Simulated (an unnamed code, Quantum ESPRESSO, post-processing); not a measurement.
# honeycomb InP, 3 layers, AB stacking in an electric field, part 5 of 6

How does honeycomb InP, 3 layers, AB stacking respond to a gate-like field without added charge?

Quantum ESPRESSO 7.5; plane-wave DFT, vdW-DF-cx, GBRV ultrasoft pseudopotentials made under PBE; geometry and cross-check by the unnamed code with PAW datasets.

So far. Step 10 (Band structure: field 0.2 V/Å): Upper empty bands that drop with the field can be states of the vacuum, held by the sawtooth; they depend on the cell's width. Step 10 (Band structure: field 0.2 V/Å): Along this path the valence top lies between K and Γ and the conduction bottom at Γ. The valence levels at K and Γ lie only 0.01 eV apart, so strain, functional or spin-orbit coupling can change their order.

## (11) Self-consistent run: field -0.2 V/Å

Input file f3.in:

```
&control
  prefix = 'f3'
  outdir = './out'
  pseudo_dir = './pseudo'
  calculation = 'scf'
  tprnfor = .true.
  tefield = .true.
  dipfield = .true.
/
&system
  ibrav = 0
  nat = 6
  ntyp = 2
  ecutwfc = 40
  ecutrho = 200
  input_dft = 'vdw-df-cx'
  occupations = 'smearing'
  smearing = 'fd'
  degauss = 0.004
  edir = 3
  emaxpos = 0.97
  eopreg = 0.04
  eamp = -0.00388938
/
&electrons
  conv_thr = 1e-09
  mixing_beta = 0.4
  electron_maxstep = 120
  mixing_mode = 'plain'
  startingpot = 'file'
/
ATOMIC_SPECIES
  P   30.9738  p_pbe_v1.5.uspp.F.UPF
  In  114.8180  in_pbe_v1.4.uspp.F.UPF
CELL_PARAMETERS angstrom
  4.20074492351059 0.00000000000000 -0.00000000000000
  -2.10037246175530 3.63795181857869 -0.00000000000000
  -0.00000000000000 -0.00000000000000 25.10000000000000
ATOMIC_POSITIONS crystal
  P   0.666666666667 0.333333333333 0.352932631172
  In  0.333333333333 0.666666666667 0.376196406879
  P   -0.000000000000 -0.000000000000 0.485324009027
  In  0.666666666667 0.333333333333 0.513486295188
  P   0.666666666667 0.333333333333 0.623512368402
  In  0.333333333333 0.666666666667 0.648548289332
K_POINTS automatic
  6 6 1 0 0 0
```

Launch:

```sh
cp -r out/f0.save out/f3.save
OMP_NUM_THREADS=1 mpirun -n 4 pw.x -nk 2 -in f3.in > f3.out
```

What it wrote:

```text
[banner, memory and clock lines left out]
Program PWSCF v.7.5 starts
[...]
number of electrons       =        54.00
     number of Kohn-Sham states=           32
     kinetic-energy cutoff     =      40.0000  Ry
     charge density cutoff     =     200.0000  Ry
[...]
number of k points=    20  Fermi-Dirac smearing, width (Ry)=  0.0040
[...]
Dense  grid:   123579 G-vectors     FFT dimensions: (  36,  36, 216)
[...]
The initial density is read from file :
[...]
negative rho (up, down):  2.333E-04 0.000E+00
[...]
Starting wfcs are   39 randomized atomic wfcs
[...]
negative rho (up, down):  1.720E-04 0.000E+00
[...]
estimated scf accuracy    <       6.14768897 Ry
[...]
negative rho (up, down):  1.525E-04 0.000E+00
[...]
estimated scf accuracy    <    1718.19694545 Ry
[...]
negative rho (up, down):  8.936E-05 0.000E+00
[...]
estimated scf accuracy    <      24.88348094 Ry
[...]
negative rho (up, down):  5.295E-05 0.000E+00
[...]
estimated scf accuracy    <       0.79802525 Ry
[...]
negative rho (up, down):  3.804E-05 0.000E+00
[...]
estimated scf accuracy    <       0.31316745 Ry
[...]
negative rho (up, down):  3.678E-05 0.000E+00
[...]
estimated scf accuracy    <       0.20981329 Ry
[...]
negative rho (up, down):  3.841E-05 0.000E+00
[...]
estimated scf accuracy    <       0.11649505 Ry
[...]
negative rho (up, down):  4.134E-05 0.000E+00
[...]
estimated scf accuracy    <       0.07322480 Ry
[...]
negative rho (up, down):  4.529E-05 0.000E+00
[...]
estimated scf accuracy    <       0.04411319 Ry
[...]
negative rho (up, down):  6.903E-05 0.000E+00
[...]
estimated scf accuracy    <       0.02183252 Ry
[...]
negative rho (up, down):  9.166E-05 0.000E+00
[...]
estimated scf accuracy    <       0.02476388 Ry
[...]
negative rho (up, down):  1.068E-04 0.000E+00
[...]
estimated scf accuracy    <       0.24199342 Ry
[...]
negative rho (up, down):  1.083E-04 0.000E+00
[...]
estimated scf accuracy    <       0.13042838 Ry
[...]
negative rho (up, down):  1.143E-04 0.000E+00
[...]
estimated scf accuracy    <       0.06623622 Ry
[...]
negative rho (up, down):  1.550E-04 0.000E+00
[...]
estimated scf accuracy    <       0.02842982 Ry
[...]
negative rho (up, down):  1.938E-04 0.000E+00
[...]
estimated scf accuracy    <       0.00862477 Ry
[...]
negative rho (up, down):  2.563E-04 0.000E+00
[...]
estimated scf accuracy    <       0.00291326 Ry
[...]
negative rho (up, down):  2.362E-04 0.000E+00
[...]
estimated scf accuracy    <       0.00092045 Ry
[...]
negative rho (up, down):  2.240E-04 0.000E+00
[...]
estimated scf accuracy    <       0.00011081 Ry
[...]
negative rho (up, down):  2.220E-04 0.000E+00
[...]
estimated scf accuracy    <       0.00000783 Ry
[...]
negative rho (up, down):  2.219E-04 0.000E+00
[...]
estimated scf accuracy    <       0.00000032 Ry
[...]
negative rho (up, down):  2.228E-04 0.000E+00
[...]
estimated scf accuracy    <       0.00000034 Ry
[...]
negative rho (up, down):  2.246E-04 0.000E+00
[...]
estimated scf accuracy    <          3.8E-09 Ry
[...]
negative rho (up, down):  2.247E-04 0.000E+00
[...]
Computed dipole along edir(3) :
        Dipole                0.0673 Ry au,          0.1711 Debye
        Dipole field          0.0003 Ry au,
        E field amplitude [Ha a.u.]: -3.8894E-03
        Potential amp.       -0.3840 Ry
        Total length         45.5348 bohr
[...]
the Fermi energy is     0.0273 ev
!    total energy              =    -446.43217262 Ry
     estimated scf accuracy    <          4.4E-10 Ry
     smearing contrib. (-TS)   =      -0.00085310 Ry
     internal energy E=F+TS    =    -446.43131952 Ry
[...]
one-electron contribution =   -2134.28167027 Ry
     hartree contribution      =    1089.53311384 Ry
     xc contribution           =    -130.35761835 Ry
     ewald contribution        =     728.67430955 Ry
     electric field correction =       0.00054571 Ry
     convergence has been achieved in  24 iterations
     negative rho (up, down):  2.247E-04 0.000E+00
[...]
Total force =     0.002007     Total SCF correction =     0.000089
[...]
```

Numbers from this step:

| Property | Result |
| --- | --- |
| free energy | -6074.0191 eV |
| energy at zero smearing | -6074.0133 eV |
| Fermi energy | 0.0273 eV |
| dipole along the normal | 0.03562 e·Å |
| valence top, on the run's zero | -0.1024 eV |
| conduction bottom, on the run's zero | 0.08139 eV |
| gap by band count | 0.1838 eV |

The dipole goes from 0.2115 to 0.0356 e Å, 0.8796 e Å per V/Å.

## (12) Potential by pp.x

Input file f3.pot.in:

```
&inputpp
  prefix = 'f3'
  outdir = './out'
  filplot = 'f3.pot.dat'
  plot_num = 11
/
```

Launch:

```sh
OMP_NUM_THREADS=1 mpirun -n 4 pp.x -in f3.pot.in > f3.pot.out
```

Numbers from this step:

| Item | Value |
| --- | --- |
| slope of the potential above | -0.1992 eV/Å |
| upper vacuum line continued to the top atoms, over the valence top | 3.724 eV |
| slope of the potential below | -0.2000 eV/Å |
| lower vacuum line continued to the bottom atoms, over the valence top | 5.635 eV |

The slope in the vacuum is -0.199 eV/Å for an applied -0.20 V/Å, as it should be.

Each curve counts from the valence top of its own run.

The potential energy (potential at 0 V/Å) oscillates, so the rows of the table below give means over windows of 2 Å about each position, cut where the curve ends. Its maxima inside the range that stand out by 2 % of the span (Å: eV): 2.3: 5.90, 10.9: 3.55, 14.3: 2.83. Its minima: 9.1: -13.8, 12.4: -12.9, 15.9: -14.9.

The runs together. The potential energy by z; means over each step:

```csv
z (Å),potential at 0 V/Å (eV),potential at 0.1 V/Å (eV),potential at 0.2 V/Å (eV),potential at -0.2 V/Å (eV)
0,5.82,5.16,4.51,7.13
2,5.90,5.35,4.80,7.01
4,5.90,5.55,5.20,6.61
6,5.85,5.70,5.55,6.17
8,-0.357,-0.371,-0.384,-0.328
10,-4.18,-4.17,-4.17,-4.20
12,-6.03,-6.01,-6.00,-6.05
14,-0.647,-0.636,-0.624,-0.667
16,-9.52,-9.51,-9.50,-9.53
18,2.23,2.28,2.33,2.14
20,3.38,3.60,3.82,2.97
22,3.39,3.81,4.23,2.59
24,3.65,4.11,4.58,2.75
```

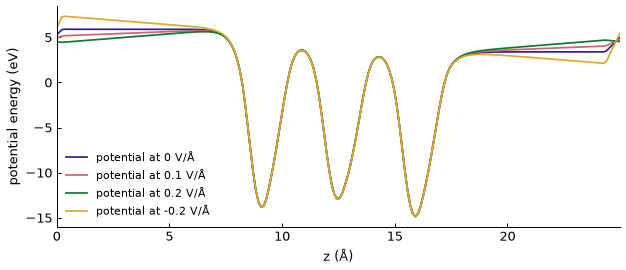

Potential energy, plotted against z.

## (13) Bands along a path: field -0.2 V/Å

Input file f3.bands.in:

```
&control
  prefix = 'f3.bands'
  outdir = './out'
  pseudo_dir = './pseudo'
  calculation = 'bands'
  tefield = .true.
  dipfield = .true.
/
&system
  ibrav = 0
  nat = 6
  ntyp = 2
  ecutwfc = 40
  ecutrho = 200
  input_dft = 'vdw-df-cx'
  occupations = 'smearing'
  smearing = 'fd'
  degauss = 0.004
  edir = 3
  emaxpos = 0.97
  eopreg = 0.04
  eamp = -0.00388938
  nbnd = 33
/
&electrons
  conv_thr = 1e-07
  mixing_beta = 0.4
  electron_maxstep = 120
  mixing_mode = 'local-TF'
/
ATOMIC_SPECIES
  P   30.9738  p_pbe_v1.5.uspp.F.UPF
  In  114.8180  in_pbe_v1.4.uspp.F.UPF
CELL_PARAMETERS angstrom
  4.20074492351059 0.00000000000000 -0.00000000000000
  -2.10037246175530 3.63795181857869 -0.00000000000000
  -0.00000000000000 -0.00000000000000 25.10000000000000
ATOMIC_POSITIONS crystal
  P   0.666666666667 0.333333333333 0.352932631172
  In  0.333333333333 0.666666666667 0.376196406879
  P   -0.000000000000 -0.000000000000 0.485324009027
  In  0.666666666667 0.333333333333 0.513486295188
  P   0.666666666667 0.333333333333 0.623512368402
  In  0.333333333333 0.666666666667 0.648548289332
K_POINTS crystal_b
4
  0.0000000000 0.0000000000 0.0000000000 14
  0.5000000000 0.0000000000 0.0000000000 14
  0.3333333333 0.3333333333 0.0000000000 14
  0.0000000000 0.0000000000 0.0000000000 1
```

Launch:

```sh
cp -r out/f3.save out/f3.bands.save
cp out/f3.xml out/f3.bands.xml
OMP_NUM_THREADS=1 mpirun -n 4 pw.x -nk 4 -in f3.bands.in > f3.bands.out
```

What it wrote:

```text
[banner, memory and clock lines left out]
Program PWSCF v.7.5 starts
[citation notice left out]

[...]
bravais-lattice index     =            0
     lattice parameter (alat)  =       7.9383  a.u.
     unit-cell volume          =    2588.5322 (a.u.)^3
     number of atoms/cell      =            6
     number of atomic types    =            2
     number of electrons       =        54.00
     number of Kohn-Sham states=           33
     kinetic-energy cutoff     =      40.0000  Ry
     charge density cutoff     =     200.0000  Ry
     Exchange-correlation= VDW-DF-CX
                           (   1   4  27   0   1   0   0)

[...]
PseudoPot. # 1 for P  read from file:
     ./pseudo/p_pbe_v1.5.uspp.F.UPF
     Pseudo is Ultrasoft + core correction, Zval =  5.0
     Generated by new atomic code, or converted to UPF format
     Using radial grid of  903 points,  6 beta functions with:
                l(1) =   0
                l(2) =   0
                l(3) =   1
                l(4) =   1
                l(5) =   2
                l(6) =   2
     Q(r) pseudized with  8 coefficients,  rinner =    1.300   1.300   1.300
                                                       1.300   1.300

     PseudoPot. # 2 for In read from file:
     ./pseudo/in_pbe_v1.4.uspp.F.UPF
     Pseudo is Ultrasoft + core correction, Zval = 13.0
     Generated by new atomic code, or converted to UPF format
     Using radial grid of  889 points,  6 beta functions with:
                l(1) =   0
                l(2) =   0
                l(3) =   1
                l(4) =   1
                l(5) =   2
                l(6) =   2
     Q(r) pseudized with  6 coefficients,  rinner =    1.400   1.400   1.400
                                                       1.400   1.400

     atomic species   valence    mass     pseudopotential
     P                 5.00    30.97380     P ( 1.00)
     In               13.00   114.81800     In( 1.00)

     No symmetry found

[...]
number of k points=    43  Fermi-Dirac smearing, width (Ry)=  0.0040
[...]
Dense  grid:   123579 G-vectors     FFT dimensions: (  36,  36, 216)

     Smooth grid:    88379 G-vectors     FFT dimensions: (  32,  32, 192)

     The potential is recalculated from file :
     ./out/f3.bands.save/charge-density

     negative rho (up, down):  2.247E-04 0.000E+00

     %%%%%%%%%%%%%%%%%%%%%%%%%%%%%%%%%%%%%%%%%%%%%%%%%%%%%%%%%%%%%%%%%%%%%%%%
     %                                                                      %
     % You are using vdW-DF, which was implemented by the Thonhauser group. %
     % possible and the two reviews that describe the various versions:     %
     %                                                                      %
     %                                                                      %
     % If you are calculating stress with vdW-DF, please also cite:         %
     %                                                                      %
     %                                                                      %
     %%%%%%%%%%%%%%%%%%%%%%%%%%%%%%%%%%%%%%%%%%%%%%%%%%%%%%%%%%%%%%%%%%%%%%%%

     %%%%%%%%%%%%%%%%%%%%%%%%%%%%%%%%%%%%%%%%%%%%%%%%%%%%%%%%%%%%%%%%%%%%%%%%
     %                                                                      %
     %  vdW-DF NEWS:                                                        %
     %                                                                      %
     %  * vdW-DF3 is now available. DOI: 10.1021/acs.jctc.0c00471           %
     %    use with input_dft = 'vdW-DF3-opt1' or 'vdW-DF3-opt2'             %
     %                                                                      %
     %  * Unscreened and range-separated hybrid vdW-DF-cx functionals       %
     %    DOI: 10.1063/1.4986522 and 10.1088/1361-648X/ac2ad2               %
     %    use with input_dft = 'vdW-DF-cx0'    and 'vdW-DF-ahcx'            %
     %  * Unscreened and range-separated hybrid vdW-DF2-b86r functionals    %
     %    DOI: 10.1063/1.4986522 and DOI: 10.1103/PhysRevX.12.041003        %
     %    use with input_dft = 'vdW-DF2-br0' and 'vdW-DF2-ahbr'             %
     %                                                                      %
     %%%%%%%%%%%%%%%%%%%%%%%%%%%%%%%%%%%%%%%%%%%%%%%%%%%%%%%%%%%%%%%%%%%%%%%%

     Adding external electric field

     Computed dipole along edir(3) :
        Dipole                0.0673 Ry au,          0.1711 Debye
        Dipole field          0.0003 Ry au,

        E field amplitude [Ha a.u.]: -3.8894E-03
        Potential amp.       -0.3840 Ry
        Total length         45.5348 bohr

     Starting wfcs are   39 randomized atomic wfcs

     Band Structure Calculation
     Davidson diagonalization with overlap

     ethr =  1.85E-10,  avg # of iterations = 65.6

     End of band structure calculation

          k = 0.0000 0.0000 0.0000 ( 10925 PWs)   bands (ev):

   -15.4407 -15.3448 -15.3448 -15.2384 -15.2384 -14.3862 -14.2803 -14.2803
   -14.1737 -14.1737 -14.0202 -13.9087 -13.9087 -13.8071 -13.8071 -11.8732
   -10.6548  -9.9546  -4.8342  -2.7943  -1.7850  -1.7850  -1.3541  -0.5531
    -0.5530  -0.1318  -0.1318   0.0815   0.8963   1.2706   1.4485   2.4945
     3.3716

          k = 0.0357 0.0206 0.0000 ( 10931 PWs)   bands (ev):

   -15.4407 -15.3450 -15.3442 -15.2387 -15.2382 -14.3859 -14.2808 -14.2797
   -14.1740 -14.1735 -14.0199 -13.9090 -13.9081 -13.8074 -13.8069 -11.8618
   -10.6433  -9.9439  -4.8297  -2.8067  -1.9291  -1.8073  -1.3631  -0.5984
    -0.5788  -0.2749  -0.1491   0.1629   0.9509   1.4097   1.5043   2.5030
     3.3410

[...]
```

Read from the output:

| Property | Result |
| --- | --- |
| valence top, on the run's zero | -0.1025 eV |
| conduction bottom, on the run's zero | 0.08149 eV |
| gap by band count | 0.1840 eV |

Band numbers count within the set of bands kept for display. Electronic bands along the path, in eV, zero at the highest filled level of the SCF mesh; v1 is the highest filled band, c1 the lowest empty one:

```csv
point,v4,v3,v2,v1,c1,c2,c3,c4
Γ,-0.45,-0.45,-0.03,-0.03,0.18,1.00,1.37,1.55
M,-1.81,-1.21,-1.19,-0.30,0.33,1.18,1.36,2.74
K,-2.83,-2.37,-0.58,0.00,0.28,1.97,2.92,3.53
Γ,-0.45,-0.45,-0.03,-0.03,0.18,1.00,1.37,1.55
```

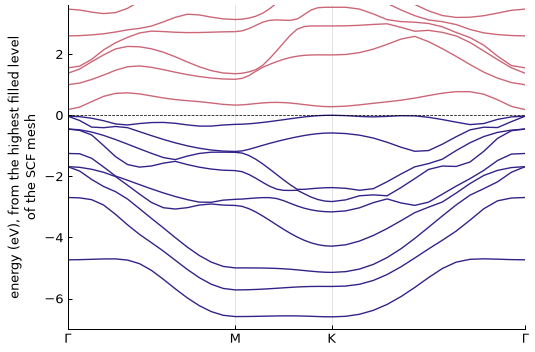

Electronic bands along the path; lines of filled and empty bands in two colours.

An edge by band count lies at the Fermi level or within reach of the smearing, so that band is partly filled.

Upper empty bands that drop with the field can be states of the vacuum, held by the sawtooth; they depend on the cell's width.

Along this path the valence top lies at K and the conduction bottom at Γ. The valence levels at K and Γ lie only 0.03 eV apart, so strain, functional or spin-orbit coupling can change their order.

## (14) Density by pp.x

plot_num = 0 writes the valence density.

Input file f0.rho.in:

```
&inputpp
  prefix = 'f0'
  outdir = './out'
  filplot = 'f0.rho.dat'
  plot_num = 0
/
```

Launch:

```sh
OMP_NUM_THREADS=1 mpirun -n 4 pp.x -in f0.rho.in > f0.rho.out
```

What it wrote:

```text
[banner, memory and clock lines left out]
Program POST-PROC v.7.5 starts

          URL

     ./out/f0.save/

     IMPORTANT: XC functional enforced from input :
     Exchange-correlation= VDW-DF-CX
                           (   1   4  27   0   1   0   0)
     Any further DFT definition will be discarded
     Please, verify this is what you really want

     negative rho (up, down):  2.333E-04 0.000E+00

     %%%%%%%%%%%%%%%%%%%%%%%%%%%%%%%%%%%%%%%%%%%%%%%%%%%%%%%%%%%%%%%%%%%%%%%%
     %                                                                      %
     % You are using vdW-DF, which was implemented by the Thonhauser group. %
     % possible and the two reviews that describe the various versions:     %
     %                                                                      %
     %                                                                      %
     % If you are calculating stress with vdW-DF, please also cite:         %
     %                                                                      %
     %                                                                      %
     %%%%%%%%%%%%%%%%%%%%%%%%%%%%%%%%%%%%%%%%%%%%%%%%%%%%%%%%%%%%%%%%%%%%%%%%

     %%%%%%%%%%%%%%%%%%%%%%%%%%%%%%%%%%%%%%%%%%%%%%%%%%%%%%%%%%%%%%%%%%%%%%%%
     %                                                                      %
     %  vdW-DF NEWS:                                                        %
     %                                                                      %
     %  * vdW-DF3 is now available. DOI: 10.1021/acs.jctc.0c00471           %
     %    use with input_dft = 'vdW-DF3-opt1' or 'vdW-DF3-opt2'             %
     %                                                                      %
     %  * Unscreened and range-separated hybrid vdW-DF-cx functionals       %
     %    DOI: 10.1063/1.4986522 and 10.1088/1361-648X/ac2ad2               %
     %    use with input_dft = 'vdW-DF-cx0'    and 'vdW-DF-ahcx'            %
     %  * Unscreened and range-separated hybrid vdW-DF2-b86r functionals    %
     %    DOI: 10.1063/1.4986522 and DOI: 10.1103/PhysRevX.12.041003        %
     %    use with input_dft = 'vdW-DF2-br0' and 'vdW-DF2-ahbr'             %
     %                                                                      %
     %%%%%%%%%%%%%%%%%%%%%%%%%%%%%%%%%%%%%%%%%%%%%%%%%%%%%%%%%%%%%%%%%%%%%%%%

     Adding external electric field

     Computed dipole along edir(3) :
        Dipole                0.3998 Ry au,          1.0161 Debye
        Dipole field          0.0019 Ry au,

        Potential amp.       -0.1767 Ry
        Total length         45.5348 bohr

     Calling punch_plot, plot_num =   0
     Writing data to file  f0.rho.dat
     Message from routine chdens:
     namelist plot not found or invalid, exiting

Note: The following floating-point exceptions are signalling: IEEE_UNDERFLOW_FLAG
Note: The following floating-point exceptions are signalling: IEEE_UNDERFLOW_FLAG
Note: The following floating-point exceptions are signalling: IEEE_UNDERFLOW_FLAG
Note: The following floating-point exceptions are signalling: IEEE_UNDERFLOW_FLAG
```

This step gave:

| Item | Value |
| --- | --- |
| electrons by integration | 54.00 e |

Mean over planes. The valence density, planar mean by z:

```csv
z (Å),"valence density, planar mean (e/Å³)"
5,4.7e-5
6,6.6e-4
7,0.00891
8,0.118
9,0.601
10,0.349
11,0.0754
12,0.280
13,0.829
14,0.0799
15,0.173
16,0.769
17,0.201
18,0.0140
19,0.00144
20,1.8e-4
21,2.2e-5
```

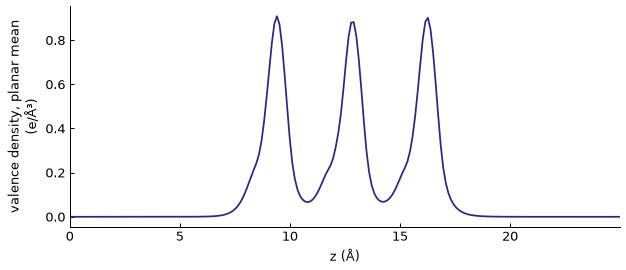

Valence density, planar mean, plotted against z.

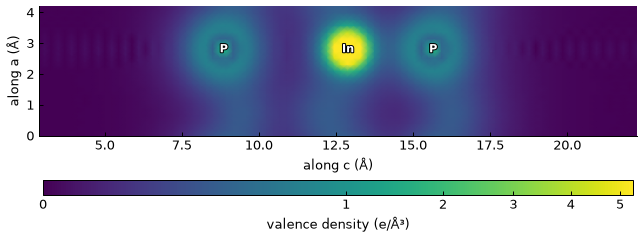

Valence density in the ca plane at fractional y = 0.333, with atoms of P and In within 0.2 Å of it. It is the smooth field of the valence electrons, not physical close to the nuclei. The colour scale is stretched toward low values. The far vacuum is left out of the map.

The density integrates to 54.000 electrons, as the 54 of the input ask.

## (15) Density by pp.x

Input file f2.rho.in:

```
&inputpp
  prefix = 'f2'
  outdir = './out'
  filplot = 'f2.rho.dat'
  plot_num = 0
/
```

Launch:

```sh
OMP_NUM_THREADS=1 mpirun -n 4 pp.x -in f2.rho.in > f2.rho.out
```

## (16) Charge moved by a field of 0.2 V/Å

Numbers from this step:

```
largest charge moved across a plane : 0.001155 e/Å²
dipole step                         : -2.067 eV
```

The planar mean oscillates, so the rows of the table below give means over windows of 2.5 Å about each position, cut where the curve ends. Its maxima inside the range that stand out by 2 % of the span (Å: e/Å³): 7.8: 7.3e-4, 9.5: 1.2e-4, 11.5: 1.3e-4, 13.0: 9.4e-5, 14.9: 3.2e-6, 16.2: 1.3e-4. Its minima: 8.9: -6.6e-5, 10.3: -1.0e-4, 12.3: -7.3e-5, 14.2: -3.8e-5, 15.5: -9.2e-5, 17.4: -7.2e-4.

Planar mean against z; means over each step:

```csv
z (Å),planar mean (e/Å³)
0.0,0
2.5,1.6e-7
5.0,2.5e-5
7.5,4.0e-4
10.0,-4.3e-6
12.5,4.1e-5
15.0,-1.6e-5
17.5,-3.9e-4
20.0,-5.6e-5
22.5,-1.0e-6
```

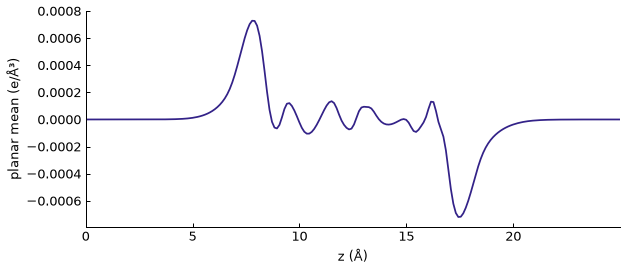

Planar mean against z.

Running integral, electrons below z against z:

```csv
z (Å),"running integral, electrons below z (e/Å²)"
2.5,2.8e-8
5.0,6.6e-6
7.5,4.9e-4
10.0,0.00110
12.5,0.00109
15.0,0.00113
17.5,6.9e-4
20.0,2.1e-5
22.5,2.1e-7
```

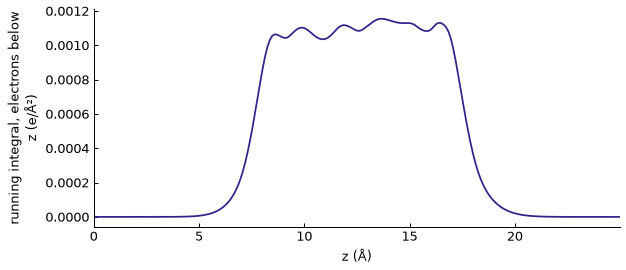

Running integral, electrons below z against z.

[end of part 5 of 6]

[Logs are printed without paths, hosts, clocks, repeated set-up lines and the standing remarks that a program may print on its own settings, such as how far it seeks lower states.]

[Hosts, paths, dates, database ids (printed as entryN), source tags and the programs' standing remarks are cut or masked in the printed files.]

[Maps of the electrostatic potential energy from the unnamed code leave out the sawtooth potential of an applied field or a dipole correction, so their vacuum need not be flat; planar profiles and work functions include it.]
